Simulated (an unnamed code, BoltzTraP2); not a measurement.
# HfSeS: band edges, effective masses and transport

Wanted: the gap, valleys, effective masses and constant-relaxation-time transport of HfSeS.

Program: the unnamed code. Level of theory: DFT PBEsol+D4, scalar-relativistic, plane waves, PAW. Results are calculated unless marked as measured.

**1. Set-up**

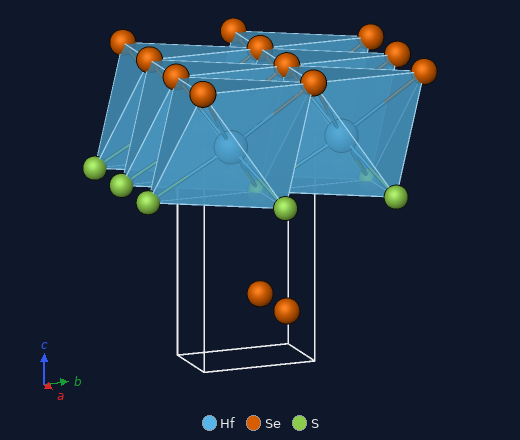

Start, viewed slightly off an axis; hafnium blue, selenium orange, sulfur green. 2×1×1 cells are drawn. Bonds to atoms that aren't drawn are left out. Some periodic images of atoms are drawn too.

**2. A first look on a coarse mesh**

A cheap first run: it tells metal from semiconductor and sets the mesh and the occupations of what follows.

The input, input.yaml:

```yaml
crystal:
  lattice:
    - [3.702041, 0.0, 0.0]
    - [-1.85102, 3.206061, 0.0]
    - [0.0, 0.0, 6.283161]
  atoms:
    - { symbol: Hf, position: [0.0, 0.0, 0.988121] }
    - { symbol: Se, position: [0.333333, 0.666667, 0.242484] }
    - { symbol: S, position: [0.666667, 0.333333, 0.769395] }
kpoints:
  mp_grid: { grid: [6, 6, 4] }
hamiltonian:
  xc: pbesol
  dispersion: d4
scf:
  occupations: { method: gaussian, width: 0.1 }
output:
  forces: true
  stress: true
  eigenvalues: true
```

On the command line:

```sh
> dft run input.yaml --threads 2 --pin off --max-ram 5120MiB --backend cpu --events-out ev --progress --plain --runs-dir out
```

Numbers of over 12 decimals in the logs are rounded to 6 here.

What it wrote:

```text
Warning: the atoms were moved onto the symmetric positions of the space group found under crystal.symmetry.tolerance 1.0e-5 (fractional; no operation is sought that the atoms, as they stand in a round, miss by more than twice it, and no atom is moved by as much as it), and the run uses the moved positions. Before a round's move an operation carried an atom to 3.70e-6 Å from where it should land, the largest such dist [...]
Engine: dft, x86_64-unknown-linux-gnu
Pseudopotentials: kind: paw
Pseudopotential: Hf, paw, valence charge 26, recommended cutoff 420 eV (normal), Hf.paw
Pseudopotential: Se, paw, valence charge 16, recommended cutoff 420 eV (normal), Se.paw
Pseudopotential: S, paw, valence charge 6, recommended cutoff 420 eV (normal), S.paw
Functional definition: PBEsol
  exchange = pbesol_x
  correlation = pbesol_c
Crystal: 3 atoms, lattice volume = 74.575 Å³
Basis set: ecut = 420 eV, 1461 PW (Γ), exchange–correlation on 50×50×90 points (8 copies of the dense FFT grid, shifted against one another)
Bands: 29, of which v1, the nominal top of the filled ones, is band 24 counted from 1 (23 counted from 0)
Symmetry: 6 space group operations
Space group: P3m1 (ITA 156), of the structure as read, at distance tolerance 4.2e-5 Å
k-points: 24 of 144 (time reversal used)
Non-local potential: Hf, projectors of the file, l = 0: 3, l = 1: 2, l = 2: 2, l = 3: 3
Non-local potential: Se, projectors of the file, l = 0: 2, l = 1: 2, l = 2: 3, l = 3: 1
Non-local potential: S, projectors of the file, l = 0: 2, l = 1: 2, l = 2: 2
PAW form: soft (Blöchl's): semilocal exchange-correlation on the pseudo side does not see the compensation charge
PAW frozen core: Hf, regenerated for the run's functional, and the local potential with it (the file was generated under x = pbe(κ = 0.804, μ = 0.219515), c = pbe(β = 0.066725))
PAW frozen core: Se, regenerated for the run's functional, and the local potential with it (the file was generated under x = pbe(κ = 0.804, μ = 0.219515), c = pbe(β = 0.066725))
PAW frozen core: S, regenerated for the run's functional, and the local potential with it (the file was generated under x = pbe(κ = 0.804, μ = 0.219515), c = pbe(β = 0.066725))
PAW one-centre angular grid: Hf, 590 points (default); XC on 64 Gauss nodes
PAW one-centre angular grid: Se, 590 points (default); XC on 64 Gauss nodes
PAW one-centre angular grid: S, 110 points (default); XC on 64 Gauss nodes
Initial density: superposition of atomic densities (neutral atoms: chi_scale 0, normalization atom), corrected by the library's trained network
Initial wavefunctions: pseudopotential atomic-orbital guess
Functional: x = pbesol(κ = 0.804, μ = 0.123457), c = pbesol(β = 0.046)
SCF iter   1: F=—  HF=-21911.931418 eV  |F-HF|=—  |Δ(HF+E_count)|=         —  Δρ=4.12e-3  dr2=2.59e-2  ethr=1.77e-3  ⟨swp⟩=5.3  Hψ=2594  notcnv=0
preconditioner: auto → Resta (q_TF=auto, 2.535 Å⁻¹)  ε∞=4.9  [insulator: Δε(μ)=0.649 eV  Ē_g=11.985 eV  σ=0.100 eV  W_gap=1.00  n_scr=22 (ndim 8)  ℏωp=23.6 eV  f_vac=0.152  D(μ)=0.00/eV (n_scr^D=0)  ε∞_Penn≈4.9]
SCF iter   2: F=—  HF=-21911.926117 eV  |F-HF|=—  |Δ(HF+E_count)|=   5.30e-3  Δρ=1.39e-3  dr2=1.69e-3  ethr=5.39e-5  ⟨swp⟩=2.0  Hψ=998  notcnv=0
SCF iter   3: F=—  HF=-21911.926145 eV  |F-HF|=—  |Δ(HF+E_count)|=   2.82e-5  Δρ=6.02e-4  dr2=2.50e-4  ethr=3.52e-6  ⟨swp⟩=2.0  Hψ=1028  notcnv=0
SCF iter   4: F=—  HF=-21911.926234 eV  |F-HF|=—  |Δ(HF+E_count)|=   8.84e-5  Δρ=2.67e-4  dr2=7.57e-5  ethr=5.21e-7  ⟨swp⟩=2.0  Hψ=1243  notcnv=0  defer=1
SCF iter   5: F=—  HF=-21911.926239 eV  |F-HF|=—  |Δ(HF+E_count)|=   4.90e-6  Δρ=7.84e-5  dr2=5.49e-6  ethr=1.58e-7  ⟨swp⟩=2.0  Hψ=1089  notcnv=0
SCF iter   6: F=—  HF=-21911.926247 eV  |F-HF|=—  |Δ(HF+E_count)|=   8.27e-6  Δρ=3.55e-5  dr2=1.38e-6  ethr=1.14e-8  ⟨swp⟩=2.0  Hψ=1228  notcnv=0
SCF iter   7: F=—  HF=-21911.926249 eV  |F-HF|=—  |Δ(HF+E_count)|=   2.52e-6  Δρ=1.03e-5  dr2=1.41e-7  ethr=2.88e-9  ⟨swp⟩=2.0  Hψ=1252  notcnv=0
SCF iter   8: F=-21911.926250 eV  HF=-21911.926250 eV  |F-HF|=1.50e-8  |Δ(HF+E_count)|=   2.21e-7  Δρ=3.41e-6  dr2=1.37e-8  ethr=2.08e-10  ⟨swp⟩=7.9  Hψ=2858  notcnv=0
SCF 1 converged in 8 iterations: F = -21911.926250 eV  dr2 = 1.37e-8
  greatest PAW one-centre occupation: 1.000 electrons in one spin orbital (limit 2), on the Se atom at site 1 (counted from 0), in its partial waves of l = 2
SCF converged after 8 iterations
Free energy (F): -21911.926250 eV
Harris-Foulkes:  -21911.926250 eV  (|F-HF|=1.50e-8)
Internal energy: -21911.926250 eV  (E = F + TS)
E sigma→0 (E₀):  -21911.926250 eV
Entropy (-TS):   -0.000000 eV (-0.000 meV/atom)
Fermi energy:    9.482911 eV
--- Per-component energies (eV) ---
  E_band       = -591.458027
  E_kinetic    = 645.989630
  E_local      = -10896.953464  (includes V_loc(G=0)·N_el)
  E_nonlocal   = -1802.924999
  E_hartree    = 5138.585395
  E_xc         = -496.582033
  E_vxc        = -450.652116  (∫ρ·V_xc dr)
  E_paw        = -9257.758252  (= ΣΔE_a)
  E_vpaw       = 1635.912593  (= ΣTr[D̂ρ^β])
  E_aug_tail   = -0.000568  (compensation charges beyond the density's cutoff)
  E_ewald      = -5244.131766
  E_disp       = -0.471683  (pairwise vdW)
  E_core_change = 2.321491  (= ΣΔE_core)
  E_smearing   = -0.000000  (= −TS)
  E_closure    = -0.000000  (closes the sum)
  Σ components = -21911.926250   (vs F -21911.926250, Δ=0.00e0)
--- Forces (eV/Å), atoms counted from 1 ---
  atom   1  Hf    -0.00000000    -0.00000000    -0.07291053
  atom   2  Se     0.00000000     0.00000000     0.04827449
  atom   3  S     -0.00000000    -0.00000000     0.02456875
  max |Σ_I F_I| component: 6.73e-5 eV/Å
--- Stress (GPa, compression-positive) ---
       -2.763165      -0.000000      -0.000000
       -0.000000      -2.763165       0.000000
       -0.000000      -0.000000      -1.357956
  P = ⅓ Tr σ = -2.2948 GPa (-22.948 kbar)
--- Band table (eV; the first three rows and the last of 24) ---
  k-point 0: bands = [... 20 lower, 6.1727, 8.8059, 9.1395, 9.1395, 10.6806, 10.6806, 11.2424, 13.6313, ... 1 higher]
  k-point 1: bands = [... 20 lower, 6.1833, 8.0287, 9.0965, 9.0965, 10.6691, 10.6691, 11.4113, 14.2608, ... 1 higher]
  k-point 2: bands = [... 20 lower, 6.1940, 7.2401, 9.0543, 9.0543, 10.6575, 10.6575, 11.4842, 14.5482, ... 1 higher]
  k-point 23: bands = [... 20 lower, 5.3779, 6.7826, 7.0809, 7.1535, 11.3940, 11.9081, 12.0914, 14.5976, ... 1 higher]
```

Elapsed: 1.9 s, on 2 threads of Intel Xeon Platinum 8488C (Sapphire Rapids), shared host; peak memory 0.41 GiB; 3.5 s of CPU time.

This step gave:

| Item | Value |
| --- | --- |
| free energy | -21911.9262 eV |
| pressure | -2.295 GPa |
| energy per atom | -7303.9754 eV |
| volume per atom | 24.86 Å³ |
| VBM k | 0, 0, 0 |
| CBM k | 0, -0.5, -0.5 |
| gap on the ground-state mesh | 0.6914 eV |
| direct gap on the ground-state mesh | 1.541 eV |

Force by atom:

```csv
atom,x (eV/Å),y (eV/Å),z (eV/Å),size
Hf1,0.0000,0.0000,-0.0729,0.0729
Se2,0.0000,0.0000,0.0483,0.0483
S3,0.0000,0.0000,0.0246,0.0246
```

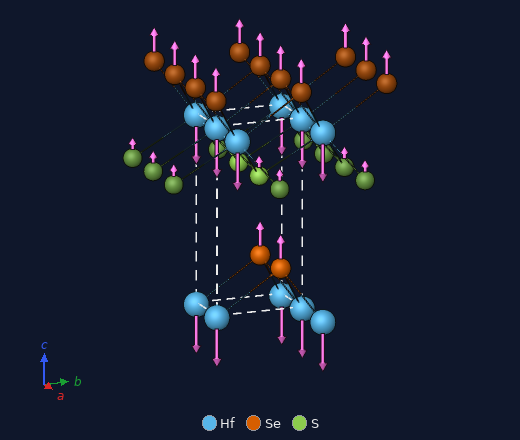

Force as arrows, the longest 0.0729 eV/Å. 2×1×1 cells are drawn. Some periodic images of atoms are drawn too.

The cell starts stretched (-2.3 GPa), and the mesh shows a gap of 0.69 eV.

**3. Relaxing the structure, k-mesh 9×9×6**

Band edges move by tens of meV for each per cent of volume, so cell and ions are relaxed before anything is read from the bands.

input.yaml, the sections that differ from step 2:

```yaml
kpoints:
  mp_grid: { grid: [9, 9, 6] }
scf:
  occupations: { method: gaussian, width: 0.02 }
relax:
  adjacent_minimum: "off"
  f_tol: 0.005
  max_steps: 80
  cell: { stress_tol: 0.05 }
# crystal, hamiltonian, output: as in step 2
```

What it wrote:

```text
[...]
Crystal: 3 atoms, lattice volume = 74.575 Å³
Basis set: ecut = 420 eV, 1461 PW (Γ), exchange–correlation on 50×50×90 points (8 copies of the dense FFT grid, shifted against one another)
Bands: 29, of which v1, the nominal top of the filled ones, is band 24 counted from 1 (23 counted from 0)
Symmetry: 6 space group operations
[...]
k-points: 62 of 486 (time reversal used)
[...]
SCF iter   1: F=—  HF=-21911.947893 eV  |F-HF|=—  |Δ(HF+E_count)|=         —  Δρ=4.41e-3  dr2=2.94e-2  ethr=1.77e-3  ⟨swp⟩=5.8  Hψ=6873  notcnv=0
[...]
SCF iter   8: F=-21911.941934 eV  HF=-21911.941933 eV  |F-HF|=1.82e-8  |Δ(HF+E_count)|=   2.40e-7  Δρ=3.43e-6  dr2=1.28e-8  ethr=2.08e-10  ⟨swp⟩=8.4  Hψ=7370  notcnv=0
SCF 1 converged in 8 iterations: F = -21911.941934 eV  dr2 = 1.28e-8
[...]
relax step   1: F+E_penalty+E_count = -21911.94193351 eV  Δ(F+E_penalty+E_count) = +0.000e0 eV  max|allowed force component| = 8.574e-2 eV/Å  Δτ_max = 0.0000 Å  P = -2.392 GPa  Ω = 74.575 Å³  (8 SCF iters, dr2 threshold 1.00e-7 eV, accepted)
Crystal: 3 atoms, lattice volume = 65.601 Å³
Basis set: ecut = 420 eV, 1287 PW (Γ), exchange–correlation on 50×50×90 points (8 copies of the dense FFT grid, shifted against one another)
[...]
SCF iter   1: F=—  HF=-21912.284042 eV  |F-HF|=—  |Δ(HF+E_count)|=         —  Δρ=2.68e-2  dr2=1.72e0  ethr=3.10e-3  ⟨swp⟩=5.2  Hψ=6749  notcnv=0
[...]
SCF iter   8: F=-21911.945179 eV  HF=-21911.945179 eV  |F-HF|=1.63e-8  |Δ(HF+E_count)|=   1.03e-7  Δρ=9.28e-6  dr2=4.12e-8  ethr=6.25e-10  ⟨swp⟩=9.1  Hψ=8141  notcnv=0
SCF 2 converged in 8 iterations: F = -21911.945179 eV  dr2 = 4.12e-8
relax step   2: F+E_penalty+E_count = -21911.94517855 eV  Δ(F+E_penalty+E_count) = -3.245e-3 eV  max|allowed force component| = 3.981e-1 eV/Å  Δτ_max = 0.1644 Å  P = +0.503 GPa  Ω = 65.601 Å³  energy of the carried Pulay correction = +1.400e-3 eV  (8 SCF iters, dr2 threshold 3.00e-7 eV, accepted)
Crystal: 3 atoms, lattice volume = 68.119 Å³
Basis set: ecut = 420 eV, 1305 PW (Γ), exchange–correlation on 50×50×90 points (8 copies of the dense FFT grid, shifted against one another)
iter 1 solved again at ethr=4.55e-4 eV; its pass at ethr=3.10e-3 eV (dr2=2.18e-1 eV) is discarded
[...]
SCF iter   8: F=-21911.996382 eV  HF=-21911.996382 eV  |F-HF|=1.30e-7  |Δ(HF+E_count)|=   1.81e-6  Δρ=1.26e-5  dr2=1.26e-7  ethr=6.25e-10  ⟨swp⟩=6.0  Hψ=8015  notcnv=0
SCF 3 converged in 8 iterations: F = -21911.996382 eV  dr2 = 1.26e-7
relax step   3: F+E_penalty+E_count = -21911.99638190 eV  Δ(F+E_penalty+E_count) = -5.120e-2 eV  max|allowed force component| = 1.480e-1 eV/Å  Δτ_max = 0.0645 Å  P = +0.190 GPa  Ω = 68.119 Å³  energy of the carried Pulay correction = +9.895e-4 eV  (8 SCF iters, dr2 threshold 3.00e-7 eV, accepted)
[...]
relax step   4: F+E_penalty+E_count = -21912.00303995 eV  Δ(F+E_penalty+E_count) = -6.658e-3 eV  max|allowed force component| = 4.604e-2 eV/Å  Δτ_max = 0.0350 Å  P = -0.169 GPa  Ω = 67.082 Å³  energy of the carried Pulay correction = +1.157e-3 eV  (7 SCF iters, dr2 threshold 3.00e-7 eV, accepted)
[...]
relax step   5: F+E_penalty+E_count = -21912.00328530 eV  Δ(F+E_penalty+E_count) = -2.453e-4 eV  max|allowed force component| = 1.002e-2 eV/Å  Δτ_max = 0.0051 Å  P = +0.026 GPa  Ω = 66.785 Å³  energy of the carried Pulay correction = +1.205e-3 eV  (6 SCF iters, dr2 threshold 2.01e-7 eV, accepted)
[...]
relax step   6: F+E_penalty+E_count = -21912.00328700 eV  Δ(F+E_penalty+E_count) = -1.697e-6 eV  max|allowed force component| = 3.124e-3 eV/Å  Δτ_max = 0.0019 Å  P = +0.005 GPa  Ω = 66.867 Å³  energy of the carried Pulay correction = +1.192e-3 eV  (6 SCF iters, dr2 threshold 6.28e-9 eV, accepted)
Basis set: ecut = 420 eV, 1303 PW (Γ), exchange–correlation on 50×50×80 points (8 copies of the dense FFT grid, shifted against one another)
[...]
SCF iter   7: F=-21912.002280 eV  HF=-21912.002280 eV  |F-HF|=0.00e0  |Δ(HF+E_count)|=  3.64e-12  Δρ=1.22e-7  dr2=1.11e-11  ethr=1.00e-12  ⟨swp⟩=6.0  Hψ=9188  notcnv=0
SCF 7 converged in 7 iterations: F = -21912.002280 eV  dr2 = 1.11e-11
relax step   7: F+E_penalty+E_count = -21912.00228040 eV  Δ(F+E_penalty+E_count) = +1.007e-3 eV  max|allowed force component| = 3.233e-3 eV/Å  Δτ_max = 0.0000 Å  P = +0.001 GPa  Ω = 66.867 Å³  stress off target by 1.56e-3 GPa  SCF on the basis re-selected at this cell (its energy is not comparable with the rows above)  (7 SCF iters)
basis re-selected at this cell: Δ(F+E_penalty+E_count) = +1.007e-3 eV, ΔP = -0.004 GPa vs the last step (what re-selecting the basis moved, of the pressure what is left beyond the Pulay correction that the steps carried, after the strain that the cell walked since its last selection, with what the two solves' SCF thresholds leave and, on support functions, any second-order correction that the steps lacked; it is no measure of the basis error at this ecutwfc). The dense FFT grid was sized anew with the basis: this SCF ran on 25×25×40 points, the steps before it on 25×25×45, so part of this shift can come from that change (see relax.cell in the input reference). [rest of the remark cut]
SCF converged after 7 iterations
Free energy (F): -21912.002280 eV
[...]
Internal energy: -21912.002280 eV  (E = F + TS)
E sigma→0 (E₀):  -21912.002280 eV
Fermi energy:    11.198735 eV
[...]
--- Forces (eV/Å), atoms counted from 1 ---
  atom   1  Hf    -0.00000000     0.00000000    -0.00323340
  atom   2  Se     0.00000000    -0.00000000     0.00279335
  atom   3  S     -0.00000000     0.00000000     0.00043924
  max |Σ_I F_I| component: 8.17e-7 eV/Å
--- Stress (GPa, compression-positive) ---
        0.001557      -0.000000      -0.000000
       -0.000000       0.001557      -0.000000
       -0.000000      -0.000000      -0.000248
  P = ⅓ Tr σ = 0.0010 GPa (0.010 kbar)
--- Band table (eV; the first three rows and the last of 62) ---
  k-point 0: bands = [... 20 lower, 7.9308, 10.8890, 11.0027, 11.0027, 12.4736, 12.4736, 12.8593, 15.6187, ... 1 higher]
  k-point 1: bands = [... 20 lower, 7.9447, 10.2825, 10.9462, 10.9462, 12.4598, 12.4598, 13.0451, 15.9268, ... 1 higher]
  k-point 2: bands = [... 20 lower, 7.9736, 9.1796, 10.8371, 10.8371, 12.4317, 12.4317, 13.1977, 16.2394, ... 1 higher]
  k-point 61: bands = [... 20 lower, 6.8213, 8.1348, 8.8016, 8.8215, 13.3195, 13.5692, 13.6641, 16.7390, ... 1 higher]
--- Relaxed structure (6 steps of the walk, 6 accepted, 1 SCFs on fresh bases) ---
  F+E_penalty+E_count = -21912.00228040 eV   max|allowed force component| = 3.233e-3 eV/Å   (the final SCF, on the basis selected at the relaxed cell)
  cell:  # Å, volume = 66.8667 Å³
    - [3.625749, -2.82726089931328e-7, 0]
    - [-1.812874, 3.139991, 0]
    - [0, 0, 5.873326]
  atoms:
    - { symbol: Hf, position: [0, 0, 0.987278] }
    - { symbol: Se, position: [0.333333, 0.666667, 0.264511] }
    - { symbol: S, position: [0.666667, 0.333333, 0.748211] }
```

Run time: 33 s. Hardware: 2 threads; peak memory 0.51 GiB; 64 s of CPU time.

Relaxation path:

```csv
step,energy less that of the first step (eV),largest force component (eV/Å),pressure (GPa),volume (Å³)
1,0.0000,0.0857,-2.39,74.57
2,-0.0032,0.3981,0.50,65.60
3,-0.0544,0.1480,0.19,68.12
4,-0.0611,0.0460,-0.17,67.08
5,-0.0614,0.0100,0.03,66.79
6,-0.0614,0.0031,0.01,66.87
7*,-0.0603,0.0032,0.00,66.87
```

Relaxation steps marked * repeat the geometry before them on a plane-wave basis chosen anew for their cell, so energy and pressure can jump there.

Forces are held to the 6 operations that the run works with; a distortion that breaks them can't arise in this run.

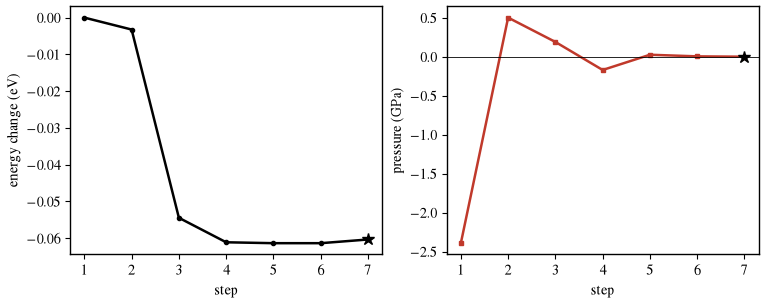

Energy and pressure along the relaxation. Stars mark steps on a basis chosen anew.

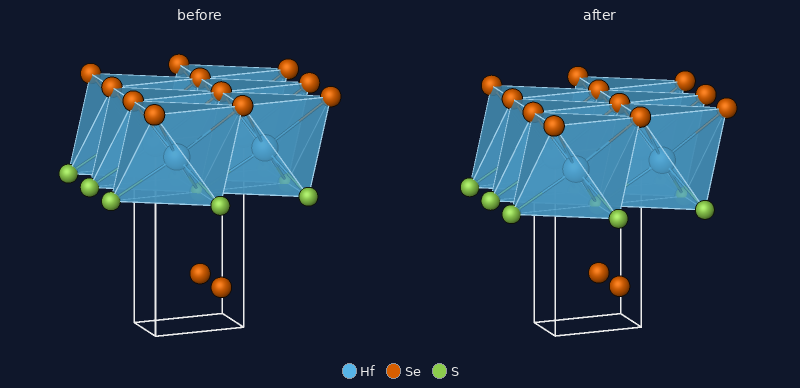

The structure before and after the relaxation, drawn at the same scale. Bonds to atoms that aren't drawn are left out.

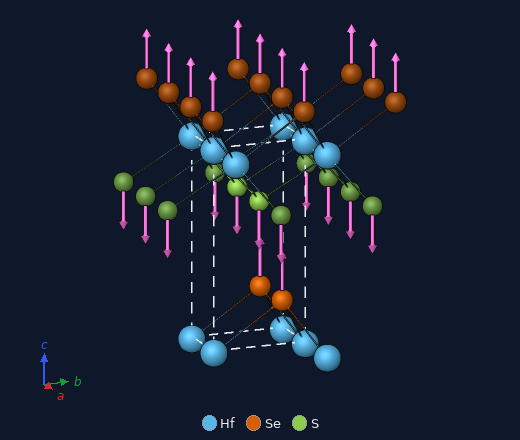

Displacements in the relaxation, exaggerated, measured against the changing cell; the longest in the cell stands for 0.13 Å. 2×1×1 cells are drawn. Some periodic images of atoms are drawn too.

```csv
"conventional cell, symmetrised",before,after,change
a (Å),3.702,3.626,-2.1 %
b (Å),3.702,3.626,-2.1 %
c (Å),6.283,5.873,-6.5 %
volume (Å³/atom),24.86,22.29,-10.3 %
```

The atoms that moved most (Å, as changes of fractional coordinates times the final cell):

```csv
atom,dx,dy,dz,length
Se2,0.000,0.000,0.129,0.129
S3,0.000,0.000,-0.124,0.124
```

The relaxed structure:

```
Hf Se S
1.0
     3.62575    0.00000    0.00000
    -1.81287    3.13999    0.00000
     0.00000    0.00000    5.87333
Hf Se S
1 1 1
Cartesian
  0.0000 0.0000 5.7986
  0.0000 2.0933 1.5536
  1.8129 1.0467 4.3945
```

Numbers from this step:

- free energy: -21912.0023 eV
- pressure: 9.56e-4 GPa
- energy per atom: -7304.0008 eV
- volume per atom: 22.29 Å³
- CBM k: 0, 0.4444, -0.5
- gap on the ground-state mesh: 0.3932 eV
- direct gap on the ground-state mesh: 1.471 eV

The relaxation ends with a largest force component of 0.0032 eV/Å and a pressure of 0.00 GPa.

**4. Relaxing the structure, k-mesh 12×12×6**

This relaxation starts from the cell in which the run before ended, with a plane-wave basis chosen for that cell.

input.yaml, the sections that differ from step 3:

```yaml
crystal:
  lattice:
    - [3.6257486754, -2.827e-07, 0.0]
    - [-1.8128740928, 3.139990602, 0.0]
    - [0.0, 0.0, 5.8733256014]
  atoms:
    - { symbol: Hf, position: [0.0, 0.0, 0.9872777818] }
    - { symbol: Se, position: [0.3333333333, 0.6666666667, 0.2645112433] }
    - { symbol: S, position: [0.6666666667, 0.3333333333, 0.748210975] }
kpoints:
  mp_grid: { grid: [12, 12, 6] }
output:
  forces: true
  stress: true
  eigenvalues: true
  write_density: true
  write_potential: true
  elf: true
  volumetric_format: npy
# hamiltonian, scf, relax: as in step 3
```

What it wrote:

```text
[...]
Crystal: 3 atoms, lattice volume = 66.867 Å³
Basis set: ecut = 420 eV, 1303 PW (Γ), exchange–correlation on 50×50×80 points (8 copies of the dense FFT grid, shifted against one another)
Bands: 29, of which v1, the nominal top of the filled ones, is band 24 counted from 1 (23 counted from 0)
Symmetry: 6 space group operations
[...]
k-points: 100 of 864 (time reversal used)
[...]
--- Relaxed structure (3 steps of the walk, 2 accepted, 1 SCFs on fresh bases) ---
[...]
cell:  # Å, volume = 66.8243 Å³
    - [3.624533, -2.8264831527059466e-7, 0]
    - [-1.812266, 3.138938, 0]
    - [0.0, 0, 5.873538]
  atoms:
    - { symbol: Hf, position: [0, 0, 0.987243] }
    - { symbol: Se, position: [0.333333, 0.666667, 0.264662] }
    - { symbol: S, position: [0.666667, 0.333333, 0.748095] }
[key lines of the parts left out:]
SCF converged after 4 iterations
Free energy (F): -21912.004379 eV
Fermi energy:    11.191177 eV
P = ⅓ Tr σ = -0.0010 GPa (-0.010 kbar)
```

Elapsed: 25 s, on 2 threads; peak memory 0.53 GiB.

Little changed from the start: no atom moved by 0.005 Å and no cell edge by 0.1 %.

This step gave:

```yaml
free_energy: -21912.0044 eV
pressure: -9.69e-4 GPa
energy_per_atom: -7304.0015 eV
volume_per_atom: 22.27 Å³
cbm_k: 0, -0.5, -0.5
gap_on_the_ground_state_mesh: 0.3527 eV
direct_gap_on_the_ground_state_mesh: 1.448 eV
```

Between step 3 and this run (k-mesh 12×12×6) the value for the gap on the ground-state mesh moves from 0.393 eV to 0.353 eV.

(Continued in part 2 of 3.)

[Launcher and loader lines and one remark on files are left out of these logs.]

[Logs are printed without paths, hosts, clocks, repeated set-up lines and the standing remarks that a program may print on its own settings, such as how far it seeks lower states.]

[Hosts, paths, dates, database ids (printed as entryN), source tags and the programs' standing remarks are cut or masked in the printed files.]
